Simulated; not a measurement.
# BAs: projected density of states

BAs in the cubic space group F4̄3m, a = 4.777 Å. Computed with LDA (a plane-wave cutoff of 420 eV and 14 × 14 × 14 k-points); the density of states was taken on 24 × 24 × 24 k-points. Zero is the top of the valence band.

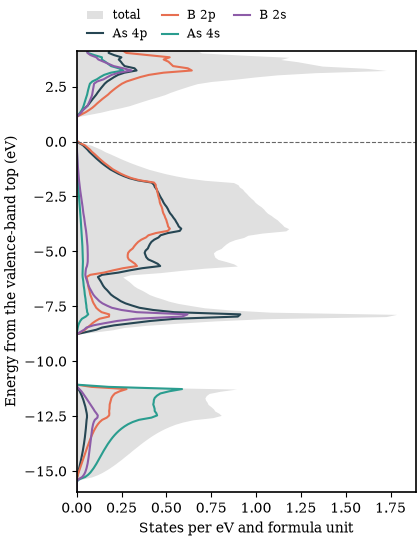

**What are the highest filled states made of?** A mix of B 2p (52 %) and As 4p (45 %), counted over the uppermost 1 eV.

**Which shell gives the states between −15.4 and −11.2 eV, and how many electrons per formula unit do they hold?** A mix of As 4s (56 %), B 2p (22 %) and B 2s (15 %); 2 electrons.

**What are the lowest empty states made of?** A mix of B 2p (36 %), As 4p (22 %) and B 2s (18 %), counted over 1.5 eV from the edge.

LDA as a rule gives too small a gap.

Run time: 3.6 s on 4 threads of Intel Xeon at 2.60GHz (Ice Lake), shared host (SCF, bands and DOS, LDA, BAs, 2 atoms, k-mesh 14×14×14, cutoff 420 eV, dense mesh 24×24×24).
